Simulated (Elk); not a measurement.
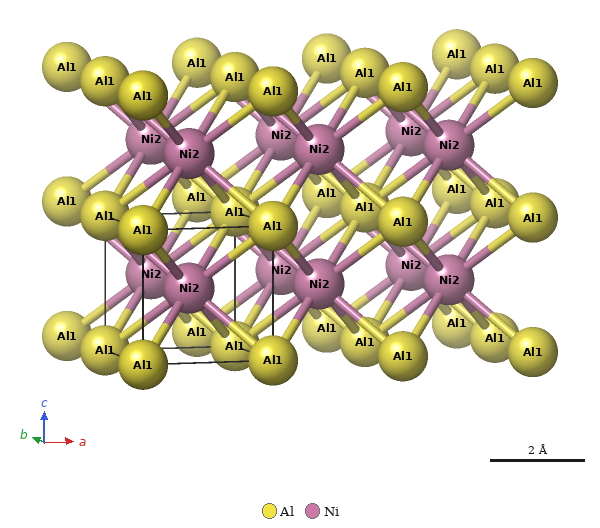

**Figure 1.** The structure (ball-and-stick view of the cell of the calculation, repeated 3 × 2 × 2, seen slightly off an axis; atoms are numbered from 1 in the order of the input). Near neighbours in the crystal (not all of them lie inside the picture): Al has 8 Ni at 2.50 Å; Ni has 8 Al at 2.50 Å.

Single-point calculation of AlNi

System: AlNi (2 atoms in the cell).
Method: DFT, LDA (Perdew-Wang), all-electron APW+lo, Dirac cores, scalar-relativistic bands; ground state, no spin polarisation (Elk 11.2.3 (patched build)).

The structure derives from an entry of the Crystallography Open Database. It belongs to a series of runs on one base structure; here: gmaxvr = 10.0.

## Input file (elk.in)
```
tasks
  0

xctype
  3

rgkmax
  7.5

gmaxvr
  10.0

lmaxapw
  9

lmaxo
  7

lmaxi
  2

nrmtscf
  1.5

lradstp
  4

nempty
  5

epspot
  1e-06

epsengy
  0.0001

maxscl
  150

swidth
  0.001

sppath
  './'

avec
  5.44430096505 0.00000000000 0.00000000000
  0.00000000000 5.44430096505 0.00000000000
  0.00000000000 0.00000000000 5.44430096505

atoms
  2
  'Al.in'
  1
  0.000000000000 0.000000000000 0.000000000000   0.000 0.000 0.000
  'Ni.in'
  1
  0.500000000000 0.500000000000 0.500000000000   0.000 0.000 0.000

ngridk
  10 10 10
```

Command:
```bash
OMP_NUM_THREADS=1 elk
```

## Standard output
```
┌─────────────────────────────────┐
│ Elk code version 11.2.3 started │
└─────────────────────────────────┘

┌──────────────────┐
│ Current task : 0 │
└──────────────────┘

Warning(gndstate): core states of species 1 leak from the muffin-tin :   0.9986119302E-03

Warning(gndstate): core states of species 2 leak from the muffin-tin :   0.6283609423E-03

┌──────────────────┐
│ Elk code stopped │
└──────────────────┘
```

## INFO.OUT (set-up, first and last loops)
```
┌─────────────────────────┐
│ Elk code version 11.2.3 │
└─────────────────────────┘

All units are atomic (Hartree, Bohr, etc.)

┌─────────────────────────────────────────────────┐
│ Ground-state run starting from atomic densities │
└─────────────────────────────────────────────────┘

Lattice vectors :
   5.444300965       0.000000000       0.000000000
   0.000000000       5.444300965       0.000000000
   0.000000000       0.000000000       5.444300965

Reciprocal lattice vectors :
   1.154084858       0.000000000       0.000000000
   0.000000000       1.154084858       0.000000000
   0.000000000       0.000000000       1.154084858

Unit cell volume      :    161.3713291
Brillouin zone volume :    1.537139310

Muffin-tin inner radius fraction :   0.1000000000E-01

Nuclei treated as point charges

Species : 1 (Al)
 parameters loaded from : Al.in
 name : aluminium
 nuclear charge    :   -13.00000000
 electronic charge :    13.00000000
 atomic mass :    49184.33496
 muffin-tin radius :    2.070000000
 number of radial points in muffin-tin :    597
 inner part over the whole radius :   0.9162466174E-02
 number on inner part of muffin-tin    :    417
 approximate nuclear radius :   0.5839653600E-04
 number of mesh points to nuclear radius :    195
 atomic positions (lattice), magnetic fields (Cartesian) :
  1 :   0.00000000  0.00000000  0.00000000    0.00000000  0.00000000  0.00000000

Species : 2 (Ni)
 parameters loaded from : Ni.in
 name : nickel
 nuclear charge    :   -28.00000000
 electronic charge :    28.00000000
 atomic mass :    106991.5231
 muffin-tin radius :    2.260000000
 number of radial points in muffin-tin :    749
 inner part over the whole radius :   0.9823227991E-02
 number on inner part of muffin-tin    :    533
 approximate nuclear radius :   0.7325707712E-04
 number of mesh points to nuclear radius :    266
 atomic positions (lattice), magnetic fields (Cartesian) :
  1 :   0.50000000  0.50000000  0.50000000    0.00000000  0.00000000  0.00000000

Total number of atoms per unit cell :    2
Total muffin-tin volume :    85.50543516
 ratio of muffin-tin to unit cell volume :   0.5298675771

Spin treatment :
 spin-unpolarised

Number of Bravais lattice symmetries :   48
Number of crystal symmetries         :   48
Crystal has inversion symmetry
Real symmetric eigensolver will be used

k-point grid :     10    10    10
k-point offset :    0.000000000       0.000000000       0.000000000
k-point set is reduced with full crystal symmetry group
Total number of k-points :       56

Muffin-tin radius times maximum |G+k| :    7.500000000
 using average radius
Maximum |G+k| for APW functions       :    3.464203233
Maximum (1/2)|G+k|²                   :    6.000352021
Maximum |G| for potential and density :    10.00000000
Constant for pseudocharge density :    6
 order of it for each species :   13  13
 order of it for pair densities of each species (exact exchange by exxq0 0: 14) :   10  12
Radial integration step length :    4

G-vector grid sizes :     18    18    18
Number of G-vectors :     2777

Maximum angular momentum used for
 APW functions            :    9
 outer part of muffin-tin :    7
 inner part of muffin-tin :    2

Total nuclear charge    :   -41.00000000
Total core charge       :    16.00000000
Total valence charge    :    25.00000000
Total excess charge     :    0.000000000
Total electronic charge :    41.00000000

Effective Wigner radius, rₛ :   0.9794553361

Number of empty states         :     10
Total number of valence states :     23
Total number of core states    :     16

Third-order local-orbitals added for an l without core states : T
Total number of local-orbitals :     42

Exchange-correlation functional :      3     0     0
 Perdew-Wang/Ceperley-Alder, Phys. Rev. B 45, 13244 (1992)
 gradient requirement :    0
 local density approximation (LDA)

Smearing type :    3
 Fermi-Dirac
Smearing width :   0.1000000000E-02
Effective electronic temperature (K) :    315.7750248

Mixing type :    3
 Broyden mixing, J. Phys. A: Math. Gen. 17, L317 (1984)

Kohn-Sham potential initialised from atomic data

┌──────────────────────────────┐
│ Self-consistent loop started │
└──────────────────────────────┘

┌─────────────────┐
│ Loop number : 1 │
└─────────────────┘

Energies :
 Fermi                       :     0.21937113450010
 sum of occupied eigenvalues :     -1002.5814610615
 electron kinetic            :      1787.0921636679
 core electron kinetic       :      1562.2233547962
 Coulomb                     :     -3468.3648426580
 Coulomb potential           :     -2674.3627305112
 nuclear-nuclear             :     -301.94452795030
 electron-nuclear            :     -3668.0150104941
 Hartree                     :      501.59469578645
 Madelung                    :     -2131.1834774024
 xc potential                :     -115.31089421824
 exchange                    :     -75.813602276352
 correlation                 :     -3.4620151825950
 electron entropic           :    -0.12491338693935E-03
 total energy                :     -1760.5484213624

Charges :
 core                        :    16.00000000
 valence                     :    25.00000000
 interstitial                :    2.539503527
 muffin-tins (core leakage)
  species : 1 (Al)
   atom 1                    :    10.94542323     (  0.1072381906E-02)
  species : 2 (Ni)
   atom 1                    :    27.51507324     (  0.6211016475E-03)
 total in muffin-tins        :    38.46049647
 total calculated charge     :    40.99808940
 total charge                :    41.00000000
 error                       :   0.1910596799E-02

[... loops left out ...]

┌──────────────────┐
│ Loop number : 15 │
└──────────────────┘

Energies :
 Fermi                       :     0.32108209985743
 sum of occupied eigenvalues :     -999.05216459685
 electron kinetic            :      1783.9995804992
 core electron kinetic       :      1562.4654562295
 Coulomb                     :     -3465.4652722104
 Coulomb potential           :     -2678.6478661971
 nuclear-nuclear             :     -301.94452795030
 electron-nuclear            :     -3657.8864894082
 Hartree                     :      494.36574514801
 Madelung                    :     -2126.1413391119
 xc potential                :     -104.40387889897
 exchange                    :     -75.451335638925
 correlation                 :     -3.4505509522827
 electron entropic           :    -0.59880127115718E-04
 total energy                :     -1760.3676381825

Charges :
 core                        :    16.00000000
 valence                     :    25.00000000
 interstitial                :    2.744429056
 muffin-tins (core leakage)
  species : 1 (Al)
   atom 1                    :    11.09046931     (  0.9986119302E-03)
  species : 2 (Ni)
   atom 1                    :    27.16510163     (  0.6283609423E-03)
 total in muffin-tins        :    38.25557094
 total calculated charge     :    40.99815728
 total charge                :    41.00000000
 error                       :   0.1842722300E-02

┌──────────────────────────────┐
│ Self-consistent loop stopped │
└──────────────────────────────┘

Warning : core states of species 1 leak from the muffin-tin :   0.9986119302E-03

Warning : core states of species 2 leak from the muffin-tin :   0.6283609423E-03

Wrote STATE.OUT
```

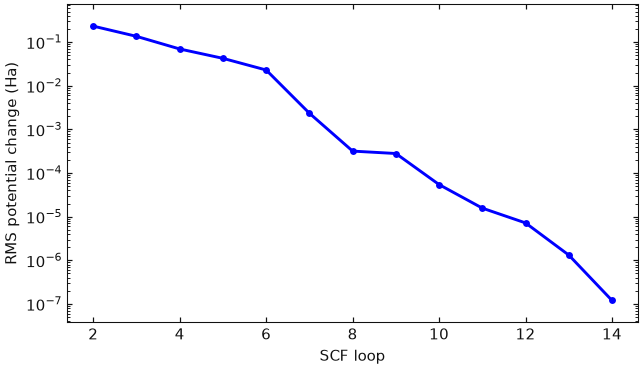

**Figure 2.** Convergence of the self-consistent field: RMS potential change against the SCF loop. The residual falls at every step.

## Results in brief

```tsv
quantity	value
outcome	converged
space group (tolerance 0.01 Å)	Pm-3m (221)
total energy	−1760.367638 hartree
Fermi energy	0.321082 hartree
hardware	1 thread of Arm Neoverse V2, 24 GiB of memory available, shared host
wall time	9.3 s
peak memory	0.04 GiB
```

## Remarks

Settings chosen away from the usual ones: gmaxvr = 10.0. These settings are looser than, or depart from, a standard set-up, so the numbers are not reference values for this system. Warnings of the run: core states of species 1 leak from the muffin-tin; core states of species 2 leak from the muffin-tin. The run has no spin polarisation, so a magnetic state may lie lower.
